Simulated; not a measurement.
# Sharvin conductance of Nb (Im-3m)

Wanted: the ballistic conductance of Nb (Im-3m) along low-index directions, as a figure of merit for narrow wires.

Main program and level: unnamed code; plane-wave DFT, PBE, fully relativistic PAW files, spin-orbit coupling; ballistic transport by layer matching (Landauer), zero bias.

## (1) Set-up

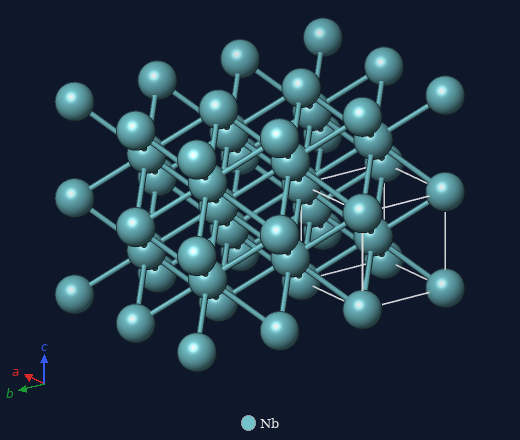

Start, viewed from a free direction; niobium teal. 2×3×2 cells are drawn. This picture shows the conventional cell, with its axes. Some periodic images of atoms are drawn too.

## (2) Ground state

A single point of the primitive cell comes first: the pressure and the density of states show where the cell and the Fermi level stand.

The input, input.yaml:

```yaml
crystal:
  lattice:
    - [-1.66395, 1.66395, 1.66395]
    - [1.66395, -1.66395, 1.66395]
    - [1.66395, 1.66395, -1.66395]
  atoms:
    - { symbol: Nb, position: [0.0, 0.0, 0.0] }
hamiltonian:
  xc: pbe
  pseudopotentials: { kind: paw_fr }
scf:
  occupations: { method: fermi_dirac, width: 0.1 }
magnetization:
  noncollinear: true
  spin_orbit: true
kpoints:
  mp_grid: { grid: [17, 17, 17] }
output:
  dos: { projected: false, e_range: [-8, 6], de: 0.05 }
  forces: true
  stress: true
```

Command:

```bash
dft run input.yaml --threads 2 --pin off --max-ram 4096MiB --backend cpu --events-out ev --progress --plain --runs-dir out
```

Numbers of over 12 decimals in the logs are rounded to 6 here.

The log of the run:

```text
Engine: dft, x86_64-unknown-linux-gnu
Pseudopotentials: kind: paw_fr
Pseudopotential: Nb, paw_fr, valence charge 13, recommended cutoff 420 eV (normal), Nb.paw#standard-fr
Functional definition: PBE
  parameter kappa = 0.804
  parameter beta = 0.066725
  exchange = pbe_x(kappa = kappa, mu = beta*pi^2/3)
  correlation = pbe_c(beta = beta)
non-collinear run that drives no moment, with spin-orbit: no starting moment large enough to seed its density (crystal.atoms[].spin), no starting occupations that ask for one, no magnetisation constraint and no magnetic field, so the semilocal B_xc is pinned to zero
Crystal: 1 atoms, lattice volume = 18.428 Å³
Basis set: ecut = 420 eV, 369 PW (Γ), exchange–correlation on 40×40×40 points (8 copies of the dense FFT grid, shifted against one another)
Bands: 22, of which v1, the nominal top of the filled ones, is band 13 counted from 1 (12 counted from 0)
Symmetry: 48 space group operations + 48 with time reversal
Magnetic group: BNS 229.141 (UNI 1643), of the structure as read, at distance tolerance 2.6e-5 Å
k-points: 165 of 4913
Projection manifold: j_resolved (fully-relativistic pseudo-atomic orbitals)
Non-local potential: Nb, projectors of the file, l = 0: 3, l = 1: 4, l = 2: 4, l = 3: 2
PAW form: soft (Blöchl's): semilocal exchange-correlation on the pseudo side does not see the compensation charge
PAW one-centre angular grid: Nb, 590 points (default); XC on 64 Gauss nodes
Initial density: superposition of atomic densities (chi_scale 0.1, normalization cell)
Initial wavefunctions: pseudopotential atomic-orbital guess
Functional: x = pbe(κ = 0.804, μ = 0.219515), c = pbe(β = 0.066725)
SCF iter   1: F=—  HF=-4553.771393 eV  |F-HF|=—  |Δ(HF+E_count)|=         —  Δρ=7.74e-2  dr2=1.26e0  dr2_m=0.00e0 (ungated)  ethr=3.10e-3  |M|=0.00e0 ∫|m|=0.00e0 μB  |m|>n=0.0e0 m-floor=0.0e0 τ_xc=0.0e0  β_m=0.30  ⟨swp⟩=7.4  Hψ=10088  notcnv=0  defer=10
preconditioner: auto → none  [metal: Δε(μ)=0.019 eV  Ē_g=7.743 eV  σ=0.100 eV  W_gap=0.05  n_scr=0 (ndim 8)  ℏωp=19.3 eV  f_vac=0.000  D(μ)=1.44/eV (n_scr^D=12)]
SCF iter   2: F=—  HF=-4553.402186 eV  |F-HF|=—  |Δ(HF+E_count)|=   3.69e-1  Δρ=4.20e-2  dr2=3.09e-1  dr2_m=0.00e0 (ungated)  ethr=3.10e-3  |M|=0.00e0 ∫|m|=0.00e0 μB  |m|>n=0.0e0 m-floor=0.0e0 τ_xc=0.0e0  β_m=0.44  ⟨swp⟩=2.8  Hψ=3903  notcnv=0  defer=388
SCF iter   3: F=—  HF=-4553.306833 eV  |F-HF|=—  |Δ(HF+E_count)|=   9.54e-2  Δρ=1.21e-2  dr2=9.72e-3  dr2_m=0.00e0 (ungated)  ethr=2.38e-3  |M|=0.00e0 ∫|m|=0.00e0 μB  |m|>n=0.0e0 m-floor=0.0e0 τ_xc=0.0e0  β_m=0.67  ⟨swp⟩=3.0  Hψ=3187  notcnv=0  defer=388
SCF iter   4: F=—  HF=-4553.306573 eV  |F-HF|=—  |Δ(HF+E_count)|=   2.60e-4  Δρ=1.25e-3  dr2=3.38e-4  dr2_m=0.00e0 (ungated)  ethr=7.48e-5  |M|=0.00e0 ∫|m|=0.00e0 μB  |m|>n=0.0e0 m-floor=0.0e0 τ_xc=0.0e0  β_m=0.72  ⟨swp⟩=2.0  Hψ=2785  notcnv=0  defer=382
SCF iter   5: F=—  HF=-4553.306453 eV  |F-HF|=—  |Δ(HF+E_count)|=   1.20e-4  Δρ=1.21e-4  dr2=1.12e-6  dr2_m=0.00e0 (ungated)  ethr=2.60e-6  |M|=0.00e0 ∫|m|=0.00e0 μB  |m|>n=0.0e0 m-floor=0.0e0 τ_xc=0.0e0  β_m=0.84  ⟨swp⟩=2.1  Hψ=2548  notcnv=0  defer=382
SCF iter   6: F=—  HF=-4553.306454 eV  |F-HF|=—  |Δ(HF+E_count)|=   5.64e-7  Δρ=1.31e-5  dr2=3.27e-8  dr2_m=0.00e0 (ungated)  ethr=7.69e-10  |M|=0.00e0 ∫|m|=0.00e0 μB  |m|>n=0.0e0 m-floor=0.0e0 τ_xc=0.0e0  β_m=0.92  ⟨swp⟩=8.7  Hψ=9332  notcnv=0
SCF iter   7: F=-4553.306454 eV  HF=-4553.306454 eV  |F-HF|=2.02e-10  |Δ(HF+E_count)|=   1.13e-8  Δρ=1.25e-6  dr2=2.75e-10  dr2_m=0.00e0 (ungated)  ethr=2.51e-10  |M|=0.00e0 ∫|m|=0.00e0 μB  |m|>n=0.0e0 m-floor=0.0e0 τ_xc=0.0e0  ⟨swp⟩=1.5  Hψ=5261  notcnv=0
SCF 1 converged in 7 iterations: F = -4553.306454 eV  dr2 = 2.75e-10
  greatest PAW one-centre occupation: 0.998 electrons in one spin orbital (limit 2), on the Nb atom at site 0 (counted from 0), in its partial waves of l = 0
SCF converged after 7 iterations
Magnetization: |M| = 0.0000 μB,  M = (+0.0000, +0.0000, +0.0000) μB
Absolute magnetization: 0.0000 μB (∫|m|)
  site 0: m = (+0.0000, +0.0000, +0.0000) μB, |m| = 0.0000 μB  (R = 1.19 Å)
Free energy (F): -4553.306454 eV
Harris-Foulkes:  -4553.306454 eV  (|F-HF|=2.02e-10)
Internal energy: -4553.255645 eV  (E = F + TS)
E sigma→0 (E₀):  -4553.281049 eV
Entropy (-TS):   -0.050809 eV (-50.809 meV/atom)
Fermi energy:    17.325720 eV
--- Per-component energies (eV) ---
  E_band       = -73.624548
  E_kinetic    = 394.262437
  E_local      = -706.790107  (includes V_loc(G=0)·N_el)
  E_nonlocal   = 119.755076
  E_hartree    = 219.794075
  E_xc         = -175.389322
  E_vxc        = -212.756220  (∫ρ·V_xc dr)
  E_paw        = -3074.285857  (= ΣΔE_a)
  E_vpaw       = -107.684370  (= ΣTr[D̂ρ^β])
  E_aug_tail   = 0.000006  (compensation charges beyond the density's cutoff)
  E_ewald      = -1330.601953
  E_smearing   = -0.050809  (= −TS)
  E_closure    = 0.000000  (closes the sum)
  Σ components = -4553.306454   (vs F -4553.306454, Δ=0.00e0)
--- Forces (eV/Å), atoms counted from 1 ---
  atom   1  Nb    -0.00000000     0.00000000     0.00000000
  max |Σ_I F_I| component: 2.15e-30 eV/Å
--- Stress (GPa, compression-positive) ---
       -2.466281      -0.000000      -0.000000
        0.000000      -2.466281      -0.000000
        0.000000      -0.000000      -2.466281
  P = ⅓ Tr σ = -2.4663 GPa (-24.663 kbar)
--- Band table (eV; the first three rows and the last of 165) ---
  k-point 0: bands = [... 9 lower, 11.4456, 17.6483, 17.6483, 17.6483, 17.6483, 17.7583, 17.7583, 20.5252, ... 5 higher]
  k-point 1: bands = [... 9 lower, 11.5851, 17.5834, 17.5834, 17.6632, 17.6632, 17.8357, 17.8357, 20.3930, ... 5 higher]
  k-point 2: bands = [... 9 lower, 11.9830, 17.3605, 17.3605, 17.5777, 17.5777, 18.2162, 18.2162, 20.1205, ... 5 higher]
  k-point 164: bands = [... 9 lower, 13.7571, 13.7790, 13.7790, 22.4293, 22.4293, 22.5256, 22.5256, 22.7343, ... 5 higher]
```

Wall time 4.1 s (2 threads of Intel Xeon Platinum 8488C (Sapphire Rapids), shared host); peak memory 0.47 GiB.

This step gave:

- free energy: -4553.3065 eV
- energy at zero smearing: -4553.2810 eV
- Fermi energy: 17.33 eV
- pressure: -2.466 GPa

The density of states has structure finer than the step of the table below, so its rows give means over 0.5 eV, whole bins alone (the curve runs from -8 to 3.7 eV). Peaks (eV: height): -2.55: 1.53, -1.35: 2.83, -0.25: 2.68, 3.20: 1.78.

Cut short of the highest computed levels, where the bands run out. The density of states by energy, zero at the Fermi level; means over each step:

```
energy (eV)  density of states (states/eV a cell)
       -6.5                                     0
       -6.0                               0.00232
       -5.5                                0.0423
       -5.0                                0.0773
       -4.5                                 0.116
       -4.0                                 0.174
       -3.5                                 0.663
       -3.0                                  1.14
       -2.5                                  1.48
       -2.0                                 0.735
       -1.5                                  1.71
       -1.0                                  1.44
       -0.5                                  1.44
        0.0                                  1.73
        0.5                                 0.617
        1.0                                 0.458
        1.5                                 0.565
        2.0                                 0.943
        2.5                                  1.18
        3.0                                  1.45
```

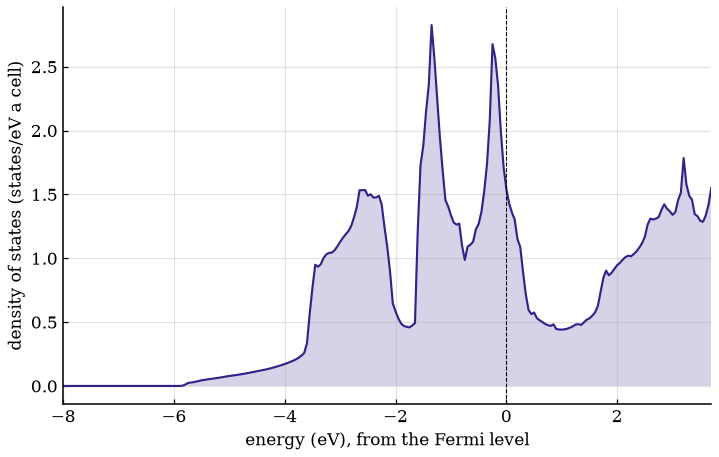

Density of states, plotted against energy.

The pressure of -2.5 GPa shows that this functional would shrink the cell, by an amount that the stiffness sets; the lattice is kept as given.

## (3) Current along the normal of (100)

System of this step: Nb. Symmetry: Im-3m, No. 229, cubic system. Conventional cell: a = 3.328 Å, b = 3.328 Å, c = 3.328 Å, α = 90.00°, β = 90.00°, γ = 90.00°. Nearest to Nb lie 8 Nb at 2.88 Å. built on the (1 0 0) plane.

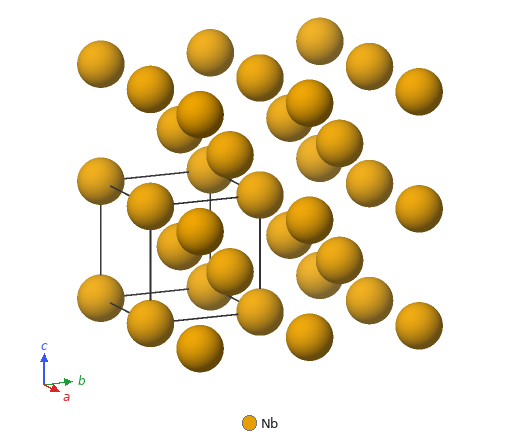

The cell of this step (niobium orange). 2×2×2 cells are drawn. Some periodic images of atoms are drawn too.

input.yaml, the sections that differ from step 2:

```yaml
crystal:
  lattice:
    - [3.3279, 0.0, 0.0]
    - [0.0, 3.3279, 0.0]
    - [0.0, 0.0, 3.3279]
  atoms:
    - { symbol: Nb, position: [0.0, 0.0, 0.0] }
    - { symbol: Nb, position: [0.5, 0.5, 0.5] }
kpoints:
  mp_grid: { grid: [12, 12, 12] }
output:
  transmission:
    leads: [[0, 0]]
    kmesh: [22, 22]
    e_range: [-0.27, 0.27]
    de: 0.036
# hamiltonian, scf, magnetization: as in step 2
```

The log of the run:

```text
[...]
Crystal: 2 atoms, lattice volume = 36.856 Å³
Basis set: ecut = 420 eV, 739 PW (Γ)
Bands: 34, of which v1, the nominal top of the filled ones, is band 26 counted from 1 (25 counted from 0)
Symmetry: 96 space group operations + 96 with time reversal
[...]
k-points: 84 of 1728
Projection manifold: j_resolved (fully-relativistic pseudo-atomic orbitals)
[...]
SCF iter   1: F=—  HF=-9107.545186 eV  |F-HF|=—  |Δ(HF+E_count)|=         —  Δρ=7.76e-2  dr2=2.55e0  dr2_m=0.00e0 (ungated)  ethr=3.10e-3  |M|=0.00e0 ∫|m|=0.00e0 μB  |m|>n=0.0e0 m-floor=0.0e0 τ_xc=0.0e0  β_m=0.30  ⟨swp⟩=5.5  Hψ=6274  notcnv=0  defer=2
[...]
SCF iter   7: F=-9106.613957 eV  HF=-9106.613957 eV  |F-HF|=3.46e-11  |Δ(HF+E_count)|=   2.63e-9  Δρ=5.41e-7  dr2=5.65e-11  dr2_m=0.00e0 (ungated)  ethr=1.07e-11  |M|=0.00e0 ∫|m|=0.00e0 μB  |m|>n=0.0e0 m-floor=0.0e0 τ_xc=0.0e0  ⟨swp⟩=1.0  Hψ=4226  notcnv=0
SCF 1 converged in 7 iterations: F = -9106.613957 eV  dr2 = 5.65e-11
[...]
transmission: 40 of 390 steps passed
transmission: 80 of 390 steps passed
[...]
transmission: 390 of 390 steps passed
SCF converged after 7 iterations
Magnetization: |M| = 0.0000 μB,  M = (+0.0000, +0.0000, +0.0000) μB
Absolute magnetization: 0.0000 μB (∫|m|)
  site 0: m = (+0.0000, +0.0000, +0.0000) μB, |m| = 0.0000 μB  (R = 1.19 Å)
  site 1: m = (+0.0000, +0.0000, +0.0000) μB, |m| = 0.0000 μB  (R = 1.19 Å)
Free energy (F): -9106.613957 eV
[...]
Internal energy: -9106.515263 eV  (E = F + TS)
E sigma→0 (E₀):  -9106.564610 eV
Entropy (-TS):   -0.098694 eV (-49.347 meV/atom)
Fermi energy:    17.330568 eV
[...]
--- Band table (eV; the first three rows and the last of 84) ---
  k-point 0: bands = [... 22 lower, 17.6475, 17.6475, 17.6475, 17.6475, 17.7576, 17.7576, 20.5245, 20.5245, ... 4 higher]
  k-point 1: bands = [... 22 lower, 17.6314, 17.6314, 17.6705, 17.6705, 17.7821, 17.7821, 20.3135, 20.3135, ... 4 higher]
  k-point 2: bands = [... 22 lower, 17.6003, 17.6003, 17.6673, 17.6673, 17.9437, 17.9437, 19.7435, 19.7435, ... 4 higher]
  k-point 83: bands = [... 22 lower, 16.2828, 16.2828, 16.2828, 16.2828, 16.2828, 16.2828, 21.3326, 21.3326, ... 4 higher]
--- Transmission ---
  basis      : 97 plane waves across, 5 finite elements along
  points     : 78, standing for a mesh of 22 x 22
  filling    : by the input's occupations and mesh, since the crystals that have channels conduct as metals do. If one of these is a semiconductor, that mesh has misplaced its level
  energies   : 16 from -0.270000 to 0.270000 eV about the Fermi level, 0.036000 eV apart; the leads are filled to 0.000000 eV, and channels, transmission and decay are at 0.018000 eV
  crystal 0  : Nb2, at the sites [0, 0], period 3.3279 Å: whole cells are its period
    offset         : up to 0.0000 Å between an atom of the period and one for which it stands
    filled         : 23.8 meV over the level at which it is neutral
    channels       : 5.252066e0 of both spins
    conductance    : 1.8709e15 S/m² at 300 K; may be off by some 0.0 % by where its bands' edges are placed, 3.4 % from the k-mesh, 2.2 % from the distance to neutral
```

Elapsed: 5.5 min, on 2 threads; peak memory 0.6 GiB.

This step gave:

```yaml
free_energy: -9106.6140 eV
energy_at_zero_smearing: -9106.5646 eV
cell_area: 11.07 Å²
ballistic_conductance_of_the_lead: 1.87e15 S/m²
estimated_errors_of_the_lead_s_conductance: 0, 3.4, 2.2 % (band edges, k-mesh, distance from neutral)
lead_conductance_per_cell: 2.674 G₀
```

Both spins together. Open channels, zone mean, lead against energy, zero at the Fermi level:

```
energy (eV)  open channels, zone mean, lead
     -0.270                            6.38
     -0.234                            6.38
     -0.198                            6.38
     -0.162                            6.28
     -0.126                            6.11
     -0.090                            5.75
     -0.054                            5.65
     -0.018                            5.42
      0.018                            5.25
      0.054                            5.10
      0.090                            4.97
      0.126                            4.66
      0.162                            4.44
      0.198                            4.29
      0.234                            4.14
      0.270                            3.89
```

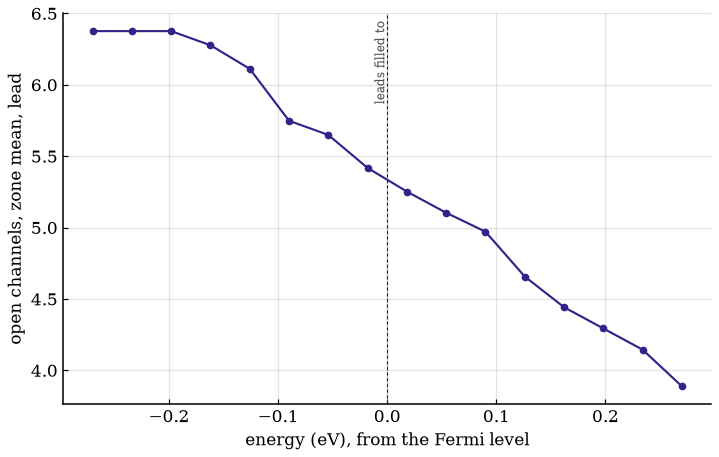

Open channels, zone mean, lead against energy.

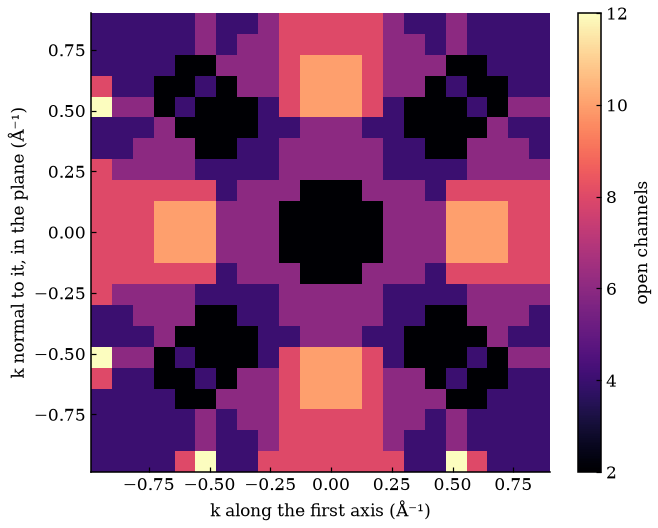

Open channels over k1 and k2. At -0.0180 eV from the Fermi level (the log's summary may quote the solved energy on the other side of it), spin spinor.

Spin spinor, k parallel (0, 0); listed up to 1.5 Å⁻¹. The Im kz of the slowest decaying states by energy, zero at the Fermi level:

```
energy (eV)  decay 1 (Å⁻¹)  decay 2 (Å⁻¹)  decay 3 (Å⁻¹)  decay 4 (Å⁻¹)
     -0.270          0.373          0.490          0.495          0.521
     -0.234          0.375          0.475          0.482          0.510
     -0.198          0.377          0.461          0.469          0.498
     -0.162          0.379          0.446          0.455          0.486
     -0.126          0.380          0.430          0.440          0.473
     -0.090          0.382          0.413          0.424          0.459
     -0.054          0.384          0.396          0.407          0.444
     -0.018          0.378          0.385          0.389          0.429
      0.018          0.359          0.368          0.387          0.412
      0.054          0.338          0.346          0.388          0.394
      0.090          0.317          0.321          0.375          0.390
      0.126          0.292          0.293          0.353          0.391
      0.162          0.257          0.267          0.329          0.393
      0.198          0.212          0.238          0.300          0.394
      0.234          0.145          0.203          0.267          0.395
      0.270          0.159          0.223          0.396          0.897
```

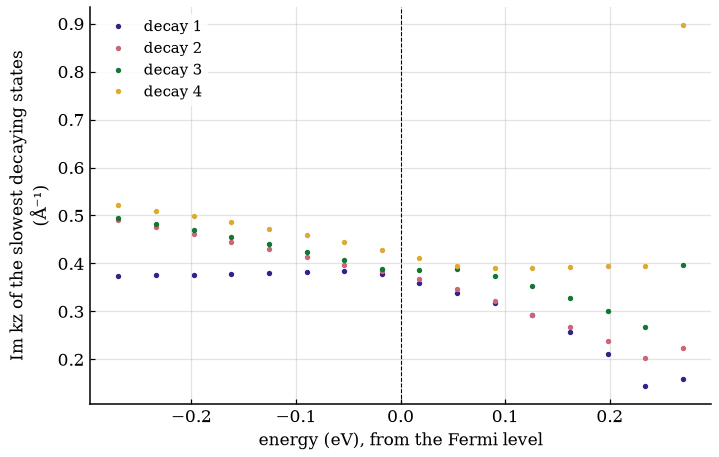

Im kz of the slowest decaying states against energy.

The program's largest error estimate for it is 3.4 %, from the k-mesh.

By hand: G/A = G0 N/A = 7.748×10⁻⁵ S × 2.674 / 11.07×10⁻²⁰ m² = 1.87×10¹⁵ S/m², with N the thermal mean of the channels per spin.

(Continued in part 2 of 2.)

[Logs are printed without paths, hosts, clocks, repeated set-up lines and the standing remarks that a program may print on its own settings, such as how far it seeks lower states.]

[Hosts, paths, dates, database ids (printed as entryN), source tags and the programs' standing remarks are cut or masked in the printed files.]
